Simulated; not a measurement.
Single-point calculation, with input and output: CuI

System: CuI (2 atoms in the cell).
Method: independent-particle optics of PBE bands, plane waves, PAW, no spin polarisation.

The structure derives from an entry of the Crystallography Open Database. The geometry comes from this level: r2SCAN. It belongs to a series of runs on one base structure; here: scissors to the HSE06 direct gap.

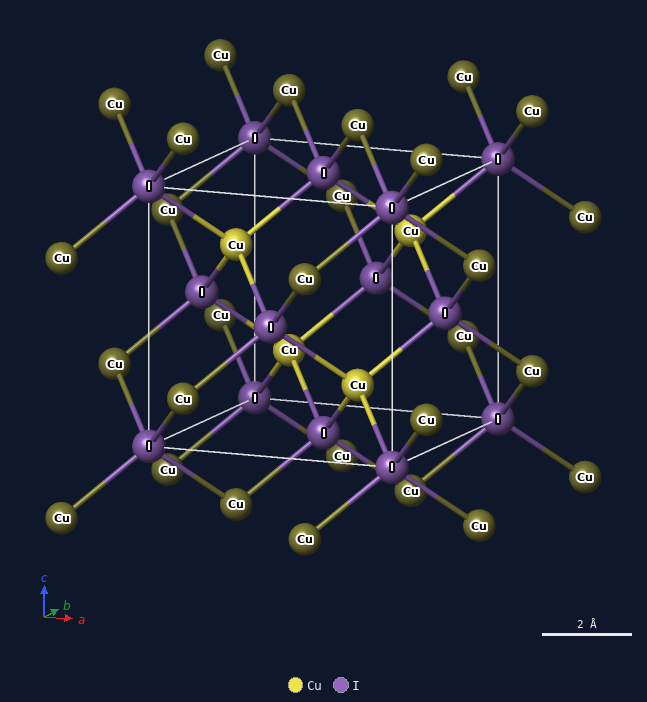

*The structure (ball-and-stick view of the cell 4 times as large as that of the calculation, set on its symmetry axes, seen slightly off an axis; neighbours outside the cell are drawn fainter). An atom can appear more than once, as a periodic image.*

Near neighbours in the periodic cell (some may lie outside the picture): Cu has 4 I at 2.61 Å; I has 4 Cu at 2.61 Å.

## Input
```yaml
crystal:
  lattice:
    - [0.0, 3.0120429033, 3.0120429033]
    - [3.0120429033, 0.0, 3.0120429033]
    - [3.0120429033, 3.0120429033, 0.0]
  atoms:
    - { symbol: Cu, position: [0.25, 0.25, 0.25] }
    - { symbol: I, position: [0.0, 0.0, 0.0] }
kpoints:
  mp_grid: { grid: [6, 6, 6] }
hamiltonian:
  xc: pbe
scf:
  occupations: { method: fixed }
output:
  optics:
    e_range: [0, 12]
    de: 0.05
    sigma: 0.1
    bands: { spectra_wanted_up_to: 12 }
    scissors: 1.511
```

Command:
```bash
dft run input.yaml --threads 4 --pin off --max-ram 3686MiB --backend cpu --events-out ev --progress --plain --runs-dir out
```

## Output
```
Engine: dft, aarch64-unknown-linux-gnu
Pseudopotentials: kind: paw
Pseudopotential: Cu, paw, valence charge 19, recommended cutoff 420 eV (normal), Cu.paw
Pseudopotential: I, paw, valence charge 17, recommended cutoff 420 eV (normal), I.paw
Functional definition: PBE
  parameter kappa = 0.804
  parameter beta = 0.06672455060314922
  exchange = pbe_x(kappa = kappa, mu = beta*pi^2/3)
  correlation = pbe_c(beta = beta)
Crystal: 2 atoms, lattice volume = 54.653 Å³
Basis set: ecut = 420 eV, 1067 PW (Γ)
Bands: 22, of which v1, the nominal top of the filled ones, is band 18 counted from 1 (17 counted from 0)
Symmetry: 24 space group operations
Space group: F-43m (ITA 216), of the structure as read, at distance tolerance 3.8e-5 Å
k-points: 16 of 216 (time reversal used)
Non-local potential: Cu, projectors of the file, l = 0: 3, l = 1: 2, l = 2: 3, l = 3: 1
Non-local potential: I, projectors of the file, l = 0: 2, l = 1: 2, l = 2: 2, l = 3: 2
PAW form: soft (Blöchl's): semilocal exchange-correlation on the pseudo side does not see the compensation charge
PAW one-centre angular grid: Cu, 590 points (default); XC on 64 Gauss nodes
PAW one-centre angular grid: I, 590 points (default); XC on 64 Gauss nodes
Initial density: superposition of atomic densities (neutral atoms: chi_scale 0, normalization atom), corrected by the library's trained network
Initial wavefunctions: pseudopotential atomic-orbital guess
Functional: x = pbe(κ = 0.804, μ = 0.2195149727645171), c = pbe(β = 0.06672455060314922)
SCF iter   1: F=—  HF=-14138.358723 eV  |F-HF|=—  |Δ(HF+E_count)|=         —  Δρ=1.19e-3  dr2=5.82e-4  ethr=1.77e-3  ⟨swp⟩=5.1  Hψ=1437  notcnv=0  defer=28
preconditioner: auto → none  [insulator: Δε(μ)=1.182 eV  Ē_g=9.064 eV  n_scr=14 (ndim 8)  ℏωp=21.3 eV  f_vac=0.175  ε∞_Penn≈6.5]
SCF iter   2: F=—  HF=-14138.358951 eV  |F-HF|=—  |Δ(HF+E_count)|=   2.27e-4  Δρ=2.06e-3  dr2=1.44e-3  ethr=1.62e-6  ⟨swp⟩=3.0  Hψ=859  notcnv=0  defer=28
SCF iter   3: F=—  HF=-14138.358635 eV  |F-HF|=—  |Δ(HF+E_count)|=   3.16e-4  Δρ=1.95e-4  dr2=1.59e-5  ethr=1.62e-6  ⟨swp⟩=2.0  Hψ=651  notcnv=0  defer=28
SCF iter   4: F=—  HF=-14138.358664 eV  |F-HF|=—  |Δ(HF+E_count)|=   2.97e-5  Δρ=6.62e-5  dr2=1.47e-6  ethr=4.43e-8  ⟨swp⟩=2.0  Hψ=506  notcnv=0  defer=28
SCF iter   5: F=—  HF=-14138.358673 eV  |F-HF|=—  |Δ(HF+E_count)|=   8.33e-6  Δρ=2.61e-5  dr2=3.65e-7  ethr=4.07e-9  ⟨swp⟩=2.0  Hψ=566  notcnv=0  defer=27
SCF iter   6: F=—  HF=-14138.358673 eV  |F-HF|=—  |Δ(HF+E_count)|=   5.94e-7  Δρ=3.81e-6  dr2=5.13e-9  ethr=1.01e-9  ⟨swp⟩=2.0  Hψ=496  notcnv=0  defer=26
SCF iter   7: F=—  HF=-14138.358673 eV  |F-HF|=—  |Δ(HF+E_count)|=   1.39e-8  Δρ=1.09e-6  dr2=4.01e-10  ethr=1.43e-11  ⟨swp⟩=2.0  Hψ=496  notcnv=0  defer=26
SCF iter   8: F=—  HF=-14138.358673 eV  |F-HF|=—  |Δ(HF+E_count)|=  3.62e-10  Δρ=5.81e-7  dr2=1.02e-10  ethr=1.11e-12  ⟨swp⟩=2.0  Hψ=470  notcnv=0  defer=26
SCF iter   9: F=—  HF=-14138.358673 eV  |F-HF|=—  |Δ(HF+E_count)|=  2.55e-11  Δρ=2.08e-7  dr2=1.37e-11  ethr=1.00e-12  ⟨swp⟩=1.0  Hψ=352  notcnv=0  defer=26
SCF iter  10: F=-14138.358673 eV  HF=-14138.358673 eV  |F-HF|=1.82e-12  |Δ(HF+E_count)|=  5.46e-12  Δρ=3.24e-8  dr2=3.56e-13  ethr=1.00e-12  ⟨swp⟩=6.4  Hψ=1221  notcnv=0
SCF 1 converged in 10 iterations: F = -14138.358673 eV  dr2 = 3.56e-13
  greatest PAW one-centre occupation: 1.000 electrons in one spin orbital (limit 2), on the Cu atom at site 0 (counted from 0), in its partial waves of l = 0
```

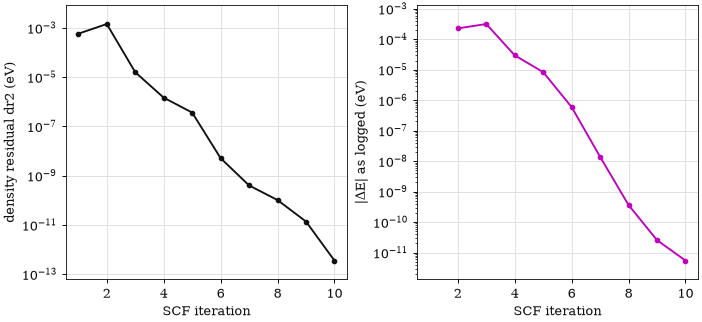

*Convergence of the self-consistent field: density residual dr2 and size of the energy change against the SCF iteration.*

The residual comes down, with one marked jump up, by a factor of about 2.5, at step 2.

```
NSCF: frozen V_eff on 16 k-points
Optics k sum: 0 of 16 k-points
Optics k sum: 1 of 16 k-points
Optics k sum: 2 of 16 k-points
Optics k sum: 3 of 16 k-points
Optics k sum: 4 of 16 k-points
Optics k sum: 5 of 16 k-points
Optics k sum: 6 of 16 k-points
Optics k sum: 7 of 16 k-points
Optics k sum: 8 of 16 k-points
Optics k sum: 9 of 16 k-points
Optics k sum: 10 of 16 k-points
Optics k sum: 11 of 16 k-points
Optics k sum: 12 of 16 k-points
Optics k sum: 13 of 16 k-points
Optics k sum: 14 of 16 k-points
Optics k sum: 15 of 16 k-points
Optics k sum: 16 of 16 k-points
Optics k sum: 0 of 16 k-points
Optics k sum: 1 of 16 k-points
Optics k sum: 2 of 16 k-points
Optics k sum: 3 of 16 k-points
Optics k sum: 4 of 16 k-points
Optics k sum: 5 of 16 k-points
Optics k sum: 6 of 16 k-points
Optics k sum: 7 of 16 k-points
Optics k sum: 8 of 16 k-points
Optics k sum: 9 of 16 k-points
Optics k sum: 10 of 16 k-points
Optics k sum: 11 of 16 k-points
Optics k sum: 12 of 16 k-points
Optics k sum: 13 of 16 k-points
Optics k sum: 14 of 16 k-points
Optics k sum: 15 of 16 k-points
Optics k sum: 16 of 16 k-points
NSCF: frozen V_eff on 1 k-points
NSCF: frozen V_eff on 1 k-points
output.optics: what the bands over the 31 summed would add to eps1, eps2 and the energy-loss function is held between a lower and an upper bound (9 Lanczos steps). eps1, eps2 and their loss function (loss_summed_bands) are given on every row as the summed bands alone make them. Along an axis, on a row where the two bounds hold the loss function to about 1 % of the greater of itself and 0.5 % of |1/eps|, its cell (loss_completed) is given, with the completed eps1 and eps2 that it is formed of (a cell that is left empty reads nan in the table and null in the record). The two bounds hold it so along every axis on all 241 rows up to 12.000 eV. The run works to bound the rows up to 12.000 eV and no higher ones: a peak of the loss function over that energy may be left empty with no warning. To have the run work for it, set output.optics.bands.spectra_wanted_up_to to a higher energy. perfect_screening_sum, loss_f_sum_n_eff and, beside carriers, perfect_screening_limit are those of loss_summed_bands: over the bounded function the two sums would run over rows that are not all bounded, and lack what the bands left out lay past the top of the energy grid. Bounded is said of the bands left out alone, which are those that the basis at basis.ecutwfc holds: it says nothing of that cutoff, of the k-point mesh, of what the sum inside its cells errs by (eps2_relative_error), of the factors of all_electron_strengths, nor of how far the SCF is converged. The bands left out are taken at the k-points, and what their mean over the points' cells stands off that by is in neither bound: the run's estimate of it, which the test of a row counts in, is 0.01 % of |eps| at the most among the values given; where the mean stood off by over 0.5 % the points' spread read 0.1 to 3 times that
SCF converged after 10 iterations
Free energy (F): -14138.358673 eV
Harris-Foulkes:  -14138.358673 eV  (|F-HF|=1.82e-12)
Internal energy: -14138.358673 eV  (E = F + TS)
E sigma→0 (E₀):  -14138.358673 eV
Fermi energy:    8.440397 eV
--- Per-component energies (eV) ---
  E_band       = -859.673313
  E_kinetic    = 489.755389
  E_local      = -7576.547358  (includes V_loc(G=0)·N_el)
  E_nonlocal   = 313.293890
  E_hartree    = 3523.605636
  E_xc         = -215.479184
  E_vxc        = -241.380512  (∫ρ·V_xc dr)
  E_paw        = -6492.021095  (= ΣΔE_a)
  E_vpaw       = -892.006269  (= ΣTr[D̂ρ^β])
  E_aug_tail   = 0.000224  (compensation charges beyond the density's cutoff)
  E_ewald      = -4180.966175
  E_smearing   = -0.000000  (= −TS)
  E_closure    = 0.000000  (closes the sum)
  Σ components = -14138.358673   (vs F -14138.358673, Δ=0.00e0)
--- Band table (eV; the first three rows and the last of 16) ---
  k-point 0: bands = ["-103.1189", "-60.5321", "-60.5321", "-60.5321", "-37.3503", "-37.3503", "-37.3503", "-37.3450", "-37.3450", "-5.6922", "4.7004", "4.7004", "4.7004", "6.5108", "6.5108", "8.4404", "8.4404", "8.4404", "9.6124", "13.2950", "13.2950", "13.2950"]
  k-point 1: bands = ["-103.1189", "-60.5321", "-60.5321", "-60.5321", "-37.3503", "-37.3502", "-37.3502", "-37.3450", "-37.3450", "-5.5611", "4.1912", "4.7107", "4.7107", "6.5015", "6.5015", "7.5395", "8.2378", "8.2378", "10.5416", "13.3195", "13.6520", "13.6520"]
  k-point 2: bands = ["-103.1189", "-60.5321", "-60.5321", "-60.5321", "-37.3503", "-37.3500", "-37.3500", "-37.3449", "-37.3449", "-5.2722", "3.1990", "4.7239", "4.7239", "6.5127", "6.5127", "6.8186", "7.8761", "7.8761", "10.6928", "13.9145", "13.9145", "14.9201"]
  k-point 15: bands = ["-103.1189", "-60.5321", "-60.5321", "-60.5321", "-37.3504", "-37.3499", "-37.3496", "-37.3450", "-37.3447", "-4.9106", "3.0287", "4.0542", "4.5252", "6.4621", "6.4636", "6.5965", "6.7949", "7.0839", "12.2800", "12.3735", "15.5729", "15.6377"]
```

## File optics_head.txt
```
# E[eV]	eps2_xx	eps2_yy	eps2_zz	eps2_xy	eps2_xz	eps2_yz	eps1_xx	eps1_yy	eps1_zz	eps1_xy	eps1_xz	eps1_yz	loss_summed_bands_xx	loss_summed_bands_yy	loss_summed_bands_zz	eps1_completed_xx	eps1_completed_yy	eps1_completed_zz	eps2_completed_xx	eps2_completed_yy	eps2_completed_zz	loss_completed_xx	loss_co
# format = dft-optics/6
# eps_inf(xx yy zz) = 5.483580 5.483580 5.483580
# eps_inf_bands = all
# eps_inf_summed_bands(xx yy zz) = 5.338201 5.338201 5.338201
# eps_inf_completed(xx yy zz) = 5.483580 5.483580 5.483580
# k_sum = mesh_cells
# eps2_relative_error = 0.0030
# eps_inf_relative_error = 0.0039
# f_sum_n_eff(xx yy zz) = 11.684881 11.684881 11.684881 of n_electrons = 36.000000
# f_sum_n_eff_momentum_only(xx yy zz) = 8.049500 8.049500 8.049500
# loss_f_sum_n_eff(xx yy zz) = 13.724095 13.724095 13.724095
# perfect_screening_sum(xx yy zz) = 0.812671 0.812671 0.812671
# perfect_screening_sum_on_rows(xx yy zz) = 0.812671 0.812671 0.812671
# the maxima of the summed bands' own loss function (the loss_summed_bands columns) are measured between the rows too: peak_sampling_summed_bands says what part of their heights the rows count for, and missed_extrema_summed_bands lists those of which they count for under four fifths, the half width
# peak_sampling_summed_bands_xx(least_part_sampled least_sampled_at_ev n_extrema n_missed) = 9.956944e-1 10.272596665245999 7 0
# peak_sampling_summed_bands_yy(least_part_sampled least_sampled_at_ev n_extrema n_missed) = 9.956944e-1 10.272596665246002 7 0
# peak_sampling_summed_bands_zz(least_part_sampled least_sampled_at_ev n_extrema n_missed) = 9.956944e-1 10.272596665245999 7 0
# peak_sampling_completed and missed_extrema_completed say the same of the loss function that is bounded in the bands left out (the loss_completed columns), of its maxima between two points that are bounded alone
# peak_sampling_completed_xx(least_part_sampled least_sampled_at_ev n_extrema n_missed) = 9.966666e-1 7.874249543584645 7 0
# peak_sampling_completed_yy(least_part_sampled least_sampled_at_ev n_extrema n_missed) = 9.966666e-1 7.8742495435846465 7 0
# peak_sampling_completed_zz(least_part_sampled least_sampled_at_ev n_extrema n_missed) = 9.966666e-1 7.874249543584645 7 0
# n_bands = 31
# n_bands_set_by = photon_energy
# the loss_summed_bands columns' heights are not shown to be converged in n_bands (drawn for output.optics.bands)
# valid_up_to_ev = 17.699791
# least_direct_gap_ev = 1.171997e0 at k(fractional) = 0.000000 0.000000 0.000000, k_point = 0, channel = 0, bands = 17 18 (counted from 0)
# evaluated_top_ev = 133.550000
# all_electron_strengths = true
# band_completion = completed
# the eps1, eps2 and loss_summed_bands columns, and eps_inf_summed_bands or eps1_interband_at_0, are the summed bands' own on every row. eps_inf is eps_inf_completed where that is given along all three axes. loss_summed_bands is the loss function of that eps1 and eps2 (beside carriers the total's).
# response = whole
# tolerance = 0.01
# method = lanczos_chains
# lanczos_steps = 9
# chains_run = together
# ended_by = wanted_rows_settled
# boundable_up_to_ev = 17.699787
# wanted_up_to_ev = 12.000000
# the run works to bound the rows up to wanted_up_to_ev and no higher ones, so that a peak of the completed columns over that energy may read nan with no warning: a higher spectra_wanted_up_to under output.optics.bands (a deck at auto types it in the place of auto) has the run work for it too
# change_inside_cells = 0.0001 (estimated)
# the bands left out are taken at the k-points, and what their mean over the points' cells stands off that by is in neither bound: this much, as a part of |eps| at the most among the values given, which the test of a row counts in (under method = linear_solves it holds an estimate of how far a sum a
# bound_at_0(xx yy zz) = bounded bounded bounded
# rows_by_bound_xx(bounded bounds_too_wide limited_by_band_error limited_by_mesh_spread above_boundable_range not_finite) = 241 0 0 0 0 0
# rows_by_bound_yy(bounded bounds_too_wide limited_by_band_error limited_by_mesh_spread above_boundable_range not_finite) = 241 0 0 0 0 0
# rows_by_bound_zz(bounded bounds_too_wide limited_by_band_error limited_by_mesh_spread above_boundable_range not_finite) = 241 0 0 0 0 0
# bounded_ranges_ev_xx = 0.000000-12.000000
# bounded_ranges_ev_yy = 0.000000-12.000000
# bounded_ranges_ev_zz = 0.000000-12.000000
```

## Summary

| quantity | value |
| --- | --- |
| outcome | converged |
| space group (tolerance 0.01 Å) | F-43m (216) |
| electrons treated | 36 |
| free energy | −14138.3587 eV |
| Fermi energy | 8.440 eV |
| gap on the k-point mesh | 1.17 eV |
| hardware | 4 threads of Arm Neoverse V2, 24 GiB of memory available, shared host |
| wall time | 4.9 s (CPU time 17 s) |
| peak memory | 0.6 GiB |
